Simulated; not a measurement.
Field-gradient calculation of AgCNO (part 1 of 2)

AgCNO (32 atoms in the cell), computed with DFT, PBE, plane-wave PAW, default files, scalar-relativistic, no spin polarisation.

It belongs to a series of runs on one base structure; here: core holes. Figures and captions count atoms from 1; the log counts them from 0 in places.

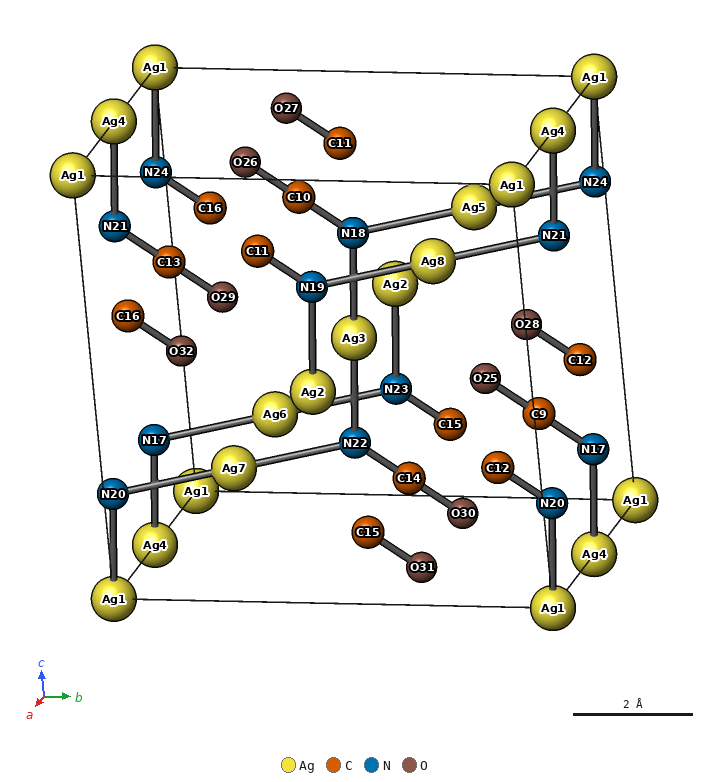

Fig. 1: The structure (ball-and-stick view of the reduced cell, seen slightly off an axis; atoms are numbered from 1 in the order of the input). Near neighbours in the crystal (not all of them lie inside the picture): Ag has 2 N at 2.09 Å; C has 1 N at 1.21 Å and 1 O at 1.19 Å; N has 2 Ag at 2.09 Å and 1 C at 1.21 Å; O has 1 C at 1.19 Å.

### The input
```yaml
crystal:
  lattice:
    - [-3.416, 6.372, 5.473]
    - [3.416, -6.372, 5.473]
    - [3.416, 6.372, -5.473]
  atoms:
    - { symbol: Ag, position: [0.0, 0.0, 0.0] }
    - { symbol: Ag, position: [0.5, 0.5, 0.0] }
    - { symbol: Ag, position: [0.5, 0.0, 0.5] }
    - { symbol: Ag, position: [0.0, 0.5, 0.5] }
    - { symbol: Ag, position: [0.25, 0.0, 0.25] }
    - { symbol: Ag, position: [0.75, 0.5, 0.25] }
    - { symbol: Ag, position: [0.75, 0.0, 0.75] }
    - { symbol: Ag, position: [0.25, 0.5, 0.75] }
    - { symbol: C, position: [0.6619745043, 0.4437719152, 0.5317974109] }
    - { symbol: C, position: [0.1619745043, 0.9437719152, 0.5317974109] }
    - { symbol: C, position: [0.1619745043, 0.4437719152, 0.0317974109] }
    - { symbol: C, position: [0.6619745043, 0.9437719152, 0.0317974109] }
    - { symbol: C, position: [0.3380254957, 0.5562280848, 0.4682025891] }
    - { symbol: C, position: [0.8380254957, 0.0562280848, 0.4682025891] }
    - { symbol: C, position: [0.8380254957, 0.5562280848, 0.9682025891] }
    - { symbol: C, position: [0.3380254957, 0.0562280848, 0.9682025891] }
    - { symbol: "N", position: [0.7625357077, 0.4717919438, 0.4592562361] }
    - { symbol: "N", position: [0.2625357077, 0.9717919438, 0.4592562361] }
    - { symbol: "N", position: [0.2625357077, 0.4717919438, 0.9592562361] }
    - { symbol: "N", position: [0.7625357077, 0.9717919438, 0.9592562361] }
    - { symbol: "N", position: [0.2374642923, 0.5282080562, 0.5407437639] }
    - { symbol: "N", position: [0.7374642923, 0.0282080562, 0.5407437639] }
    - { symbol: "N", position: [0.7374642923, 0.5282080562, 0.0407437639] }
    - { symbol: "N", position: [0.2374642923, 0.0282080562, 0.0407437639] }
    - { symbol: O, position: [0.5628055953, 0.4167667425, 0.6039611472] }
    - { symbol: O, position: [0.0628055953, 0.9167667425, 0.6039611472] }
    - { symbol: O, position: [0.0628055953, 0.4167667425, 0.1039611472] }
    - { symbol: O, position: [0.5628055953, 0.9167667425, 0.1039611472] }
    - { symbol: O, position: [0.4371944047, 0.5832332575, 0.3960388528] }
    - { symbol: O, position: [0.9371944047, 0.0832332575, 0.3960388528] }
    - { symbol: O, position: [0.9371944047, 0.5832332575, 0.8960388528] }
    - { symbol: O, position: [0.4371944047, 0.0832332575, 0.8960388528] }
kpoints:
  mp_grid: { grid: [4, 4, 4] }
scf:
  occupations: { method: fixed }
hamiltonian:
  xc: pbe
  pseudopotentials: { kind: paw }
output:
  forces: true
  efg:
    quadrupole_moments_barn: { "N": 0.02044, O: -0.02558 }
    contact_densities: true
  core_levels:
    shells: { Ag: "3d", C: "1s", O: "1s", "N": "1s" }
    counted_from: valence_top
    eps_inf: [[3.154, 0.0, -0.531], [0.0, 3.218, 0.0], [-0.531, 0.0, 4.095]]
    add_spin: false
```

Hardware: 4 threads of an x86-64 CPU, shared host.

Launched with:
```bash
dft run input.yaml --threads 4 --pin off --max-ram 8192MiB --backend cpu --events-out ev --progress --plain --runs-dir out
```

### Output
```
Ag: output.efg is read without spin–orbit coupling, which moves field gradients at and beside such atoms by some per cent and up to a factor of two; PAW files take it under magnetization.noncollinear and magnetization.spin_orbit
Engine: dft, x86_64-unknown-linux-gnu
Pseudopotentials: kind: paw
Pseudopotential: Ag, paw, valence charge 19, recommended cutoff 420 eV (normal), Ag.paw
Pseudopotential: C, paw, valence charge 4, recommended cutoff 420 eV (normal), C.paw
Pseudopotential: N, paw, valence charge 5, recommended cutoff 420 eV (normal), N.paw
Pseudopotential: O, paw, valence charge 6, recommended cutoff 420 eV (normal), O.paw
Functional definition: PBE
  parameter kappa = 0.804
  parameter beta = 0.06672455060314922
  exchange = pbe_x(kappa = kappa, mu = beta*pi^2/3)
  correlation = pbe_c(beta = beta)
Crystal: 32 atoms, lattice volume = 476.518 Å³
Basis set: ecut = 420 eV, 9313 PW (Γ), exchange–correlation on 128×128×128 points (8 copies of the dense FFT grid, shifted against one another)
Bands: 168, of which v1, the nominal top of the filled ones, is band 136 counted from 1 (135 counted from 0)
Symmetry: 16 space group operations
Space group: P21/m (ITA 11), of the structure as read, at distance tolerance 7.8e-5 Å
k-points: 24 of 64
Non-local potential: Ag, projectors of the file, l = 0: 3, l = 1: 2, l = 2: 2, l = 3: 1
Non-local potential: C, projectors of the file, l = 0: 2, l = 1: 2, l = 2: 1
Non-local potential: N, projectors of the file, l = 0: 2, l = 1: 2, l = 2: 1
Non-local potential: O, projectors of the file, l = 0: 2, l = 1: 2, l = 2: 1
PAW form: soft (Blöchl's): semilocal exchange-correlation on the pseudo side does not see the compensation charge
PAW one-centre angular grid: Ag, 590 points (default); XC on 64 Gauss nodes
PAW one-centre angular grid: C, 110 points (default); XC on 64 Gauss nodes
PAW one-centre angular grid: N, 110 points (default); XC on 64 Gauss nodes
PAW one-centre angular grid: O, 110 points (default); XC on 64 Gauss nodes
Initial density: superposition of atomic densities (neutral atoms: chi_scale 0, normalization atom), corrected by the library's trained network
Initial wavefunctions: pseudopotential atomic-orbital guess
Functional: x = pbe(κ = 0.804, μ = 0.2195149727645171), c = pbe(β = 0.06672455060314922)
SCF iter   1: F=—  HF=-70331.248144 eV  |F-HF|=—  |Δ(HF+E_count)|=         —  Δρ=2.71e-3  dr2=1.40e-2  ethr=1.77e-3  ⟨swp⟩=5.0  Hψ=14043  notcnv=0  defer=688
preconditioner: auto → Resta (q_TF=auto, 2.485 Å⁻¹)  ε∞=5.2  [insulator: Δε(μ)=3.118 eV  Ē_g=11.969 eV  n_scr=122 (ndim 8)  ℏωp=24.5 eV  f_vac=0.097  ε∞_Penn≈5.2]
SCF iter   2: F=—  HF=-70331.264960 eV  |F-HF|=—  |Δ(HF+E_count)|=   1.68e-2  Δρ=1.37e-3  dr2=3.56e-3  ethr=5.16e-6  ⟨swp⟩=2.0  Hψ=6975  notcnv=0  defer=717
SCF iter   3: F=—  HF=-70331.271925 eV  |F-HF|=—  |Δ(HF+E_count)|=   6.96e-3  Δρ=5.56e-4  dr2=1.09e-3  ethr=1.31e-6  ⟨swp⟩=2.0  Hψ=6000  notcnv=0  defer=717
SCF iter   4: F=—  HF=-70331.272176 eV  |F-HF|=—  |Δ(HF+E_count)|=   2.52e-4  Δρ=1.32e-4  dr2=7.83e-5  ethr=4.00e-7  ⟨swp⟩=2.0  Hψ=5949  notcnv=0  defer=587
SCF iter   5: F=—  HF=-70331.271898 eV  |F-HF|=—  |Δ(HF+E_count)|=   2.78e-4  Δρ=5.23e-5  dr2=1.37e-5  ethr=2.88e-8  ⟨swp⟩=2.0  Hψ=5499  notcnv=0  defer=579
SCF iter   6: F=—  HF=-70331.271917 eV  |F-HF|=—  |Δ(HF+E_count)|=   1.84e-5  Δρ=1.53e-5  dr2=7.47e-7  ethr=5.04e-9  ⟨swp⟩=2.0  Hψ=5573  notcnv=0  defer=579
SCF iter   7: F=—  HF=-70331.271917 eV  |F-HF|=—  |Δ(HF+E_count)|=   4.88e-7  Δρ=6.59e-6  dr2=1.81e-7  ethr=2.75e-10  ⟨swp⟩=2.0  Hψ=6525  notcnv=0  defer=579
SCF iter   8: F=-70331.271917 eV  HF=-70331.271917 eV  |F-HF|=1.08e-9  |Δ(HF+E_count)|=   1.11e-8  Δρ=1.83e-6  dr2=1.57e-8  ethr=3.68e-11  ⟨swp⟩=11.2  Hψ=19642  notcnv=0
SCF 1 converged in 8 iterations: F = -70331.271917 eV  dr2 = 1.57e-8
  greatest PAW one-centre occupation: 1.000 electrons in one spin orbital (limit 2), on the Ag atom at site 7 (counted from 0), in its partial waves of l = 0
── core hole 1/4: 3d of Ag 0 ──
── 3d of Ag 0: 361.245 eV over the cell without the hole, in 13 iterations ──
── core hole 2/4: 1s of C 8 ──
── 1s of C 8: 279.615 eV over the cell without the hole, in 13 iterations ──
── core hole 3/4: 1s of N 16 ──
── 1s of N 16: 391.062 eV over the cell without the hole, in 14 iterations ──
── core hole 4/4: 1s of O 24 ──
── 1s of O 24: 524.766 eV over the cell without the hole, in 13 iterations ──
SCF converged after 8 iterations
Free energy (F): -70331.271917 eV
Harris-Foulkes:  -70331.271917 eV  (|F-HF|=1.08e-9)
Internal energy: -70331.271917 eV  (E = F + TS)
E sigma→0 (E₀):  -70331.271917 eV
Fermi energy:    5.381962 eV
--- Per-component energies (eV) ---
  E_band       = -3826.329270
  E_kinetic    = 7366.662564
  E_local      = -34008.135299  (includes V_loc(G=0)·N_el)
  E_nonlocal   = 1640.746874
  E_hartree    = 14326.878687
  E_xc         = -2896.326151
  E_vxc        = -3665.952122  (∫ρ·V_xc dr)
  E_paw        = -34313.374136  (= ΣΔE_a)
  E_vpaw       = -3813.435084  (= ΣTr[D̂ρ^β])
  E_aug_tail   = 0.023023  (compensation charges beyond the density's cutoff)
  E_ewald      = -22447.747481
  E_smearing   = -0.000000  (= −TS)
  E_closure    = -0.000000  (closes the sum)
  Σ components = -70331.271917   (vs F -70331.271917, Δ=0.00e0)
--- Forces (eV/Å), atoms counted from 1 ---
  atom   1  Ag     0.00000000    -0.00000000     0.00000000
  atom   2  Ag    -0.00000000    -0.00000000    -0.00000000
  atom   3  Ag     0.00000000    -0.00000000     0.00000000
  atom   4  Ag    -0.00000000    -0.00000000     0.00000000
  atom   5  Ag    -0.00000000     0.00000000    -0.00000000
  atom   6  Ag    -0.00000000     0.00000000     0.00000000
  atom   7  Ag    -0.00000000     0.00000000     0.00000000
  atom   8  Ag     0.00000000     0.00000000     0.00000000
  atom   9  C      0.00023520     0.00000000     0.00043456
  atom  10  C      0.00023520    -0.00000000     0.00043456
  atom  11  C      0.00023520    -0.00000000     0.00043456
  atom  12  C      0.00023520     0.00000000     0.00043456
  atom  13  C     -0.00023520    -0.00000000    -0.00043456
  atom  14  C     -0.00023520    -0.00000000    -0.00043456
  atom  15  C     -0.00023520    -0.00000000    -0.00043456
  atom  16  C     -0.00023520    -0.00000000    -0.00043456
  atom  17  N      0.00024157     0.00000000    -0.00085879
  atom  18  N      0.00024157     0.00000000    -0.00085879
  atom  19  N      0.00024157    -0.00000000    -0.00085879
  atom  20  N      0.00024157     0.00000000    -0.00085879
  atom  21  N     -0.00024157    -0.00000000     0.00085879
  atom  22  N     -0.00024157    -0.00000000     0.00085879
  atom  23  N     -0.00024157     0.00000000     0.00085879
  atom  24  N     -0.00024157    -0.00000000     0.00085879
  atom  25  O     -0.00060385    -0.00000000     0.00108300
  atom  26  O     -0.00060385     0.00000000     0.00108300
  atom  27  O     -0.00060385     0.00000000     0.00108300
  atom  28  O     -0.00060385    -0.00000000     0.00108300
  atom  29  O      0.00060385     0.00000000    -0.00108300
  atom  30  O      0.00060385    -0.00000000    -0.00108300
  atom  31  O      0.00060385    -0.00000000    -0.00108300
  atom  32  O      0.00060385     0.00000000    -0.00108300
  max |Σ_I F_I| component: 7.37e-18 eV/Å
--- PAW observables at the nuclei: V_zz in 10²¹ V/m², potentials from the cell's mean, atoms counted from 1 ---
  atom   1  Ag V_zz =   -17.670463   η = 0.1481   by run symmetry: allowed
            electrostatic potential = -7472.184798 V   contact ρ = 948384.162671 e/Å³
  atom   2  Ag V_zz =   -17.670463   η = 0.1481   by run symmetry: allowed
            electrostatic potential = -7472.184798 V   contact ρ = 948384.162671 e/Å³
  atom   3  Ag V_zz =   -17.670463   η = 0.1481   by run symmetry: allowed
            electrostatic potential = -7472.184798 V   contact ρ = 948384.162671 e/Å³
  atom   4  Ag V_zz =   -17.670463   η = 0.1481   by run symmetry: allowed
            electrostatic potential = -7472.184798 V   contact ρ = 948384.162671 e/Å³
  atom   5  Ag V_zz =   -17.670463   η = 0.1481   by run symmetry: allowed
            electrostatic potential = -7472.184798 V   contact ρ = 948384.162671 e/Å³
  atom   6  Ag V_zz =   -17.670463   η = 0.1481   by run symmetry: allowed
            electrostatic potential = -7472.184798 V   contact ρ = 948384.162671 e/Å³
  atom   7  Ag V_zz =   -17.670463   η = 0.1481   by run symmetry: allowed
            electrostatic potential = -7472.184798 V   contact ρ = 948384.162671 e/Å³
  atom   8  Ag V_zz =   -17.670463   η = 0.1481   by run symmetry: allowed
            electrostatic potential = -7472.184798 V   contact ρ = 948384.162671 e/Å³
  atom   9  C  V_zz =    -2.808791   η = 0.4715   by run symmetry: allowed
            electrostatic potential = -410.920263 V   contact ρ = 869.140148 e/Å³
  atom  10  C  V_zz =    -2.808791   η = 0.4715   by run symmetry: allowed
            electrostatic potential = -410.920263 V   contact ρ = 869.140148 e/Å³
  atom  11  C  V_zz =    -2.808791   η = 0.4715   by run symmetry: allowed
            electrostatic potential = -410.920263 V   contact ρ = 869.140148 e/Å³
  atom  12  C  V_zz =    -2.808791   η = 0.4715   by run symmetry: allowed
            electrostatic potential = -410.920263 V   contact ρ = 869.140148 e/Å³
  atom  13  C  V_zz =    -2.808791   η = 0.4715   by run symmetry: allowed
            electrostatic potential = -410.920263 V   contact ρ = 869.140148 e/Å³
  atom  14  C  V_zz =    -2.808791   η = 0.4715   by run symmetry: allowed
            electrostatic potential = -410.920263 V   contact ρ = 869.140148 e/Å³
  atom  15  C  V_zz =    -2.808791   η = 0.4715   by run symmetry: allowed
            electrostatic potential = -410.920263 V   contact ρ = 869.140148 e/Å³
  atom  16  C  V_zz =    -2.808791   η = 0.4715   by run symmetry: allowed
            electrostatic potential = -410.920263 V   contact ρ = 869.140148 e/Å³
  atom  17  N  V_zz =    -2.283687   η = 0.7822   by run symmetry: allowed   C_q = -1.1287 MHz
            electrostatic potential = -511.719785 V   contact ρ = 1413.226652 e/Å³
  atom  18  N  V_zz =    -2.283687   η = 0.7822   by run symmetry: allowed   C_q = -1.1287 MHz
            electrostatic potential = -511.719785 V   contact ρ = 1413.226652 e/Å³
  atom  19  N  V_zz =    -2.283687   η = 0.7822   by run symmetry: allowed   C_q = -1.1287 MHz
            electrostatic potential = -511.719785 V   contact ρ = 1413.226652 e/Å³
  atom  20  N  V_zz =    -2.283687   η = 0.7822   by run symmetry: allowed   C_q = -1.1287 MHz
            electrostatic potential = -511.719785 V   contact ρ = 1413.226652 e/Å³
  atom  21  N  V_zz =    -2.283687   η = 0.7822   by run symmetry: allowed   C_q = -1.1287 MHz
            electrostatic potential = -511.719785 V   contact ρ = 1413.226652 e/Å³
  atom  22  N  V_zz =    -2.283687   η = 0.7822   by run symmetry: allowed   C_q = -1.1287 MHz
            electrostatic potential = -511.719785 V   contact ρ = 1413.226652 e/Å³
  atom  23  N  V_zz =    -2.283687   η = 0.7822   by run symmetry: allowed   C_q = -1.1287 MHz
            electrostatic potential = -511.719785 V   contact ρ = 1413.226652 e/Å³
  atom  24  N  V_zz =    -2.283687   η = 0.7822   by run symmetry: allowed   C_q = -1.1287 MHz
```

The run behind this (32 atoms in its input) took 3.8 min (wall time) on 4 threads (processor not recorded). The program was a development build.
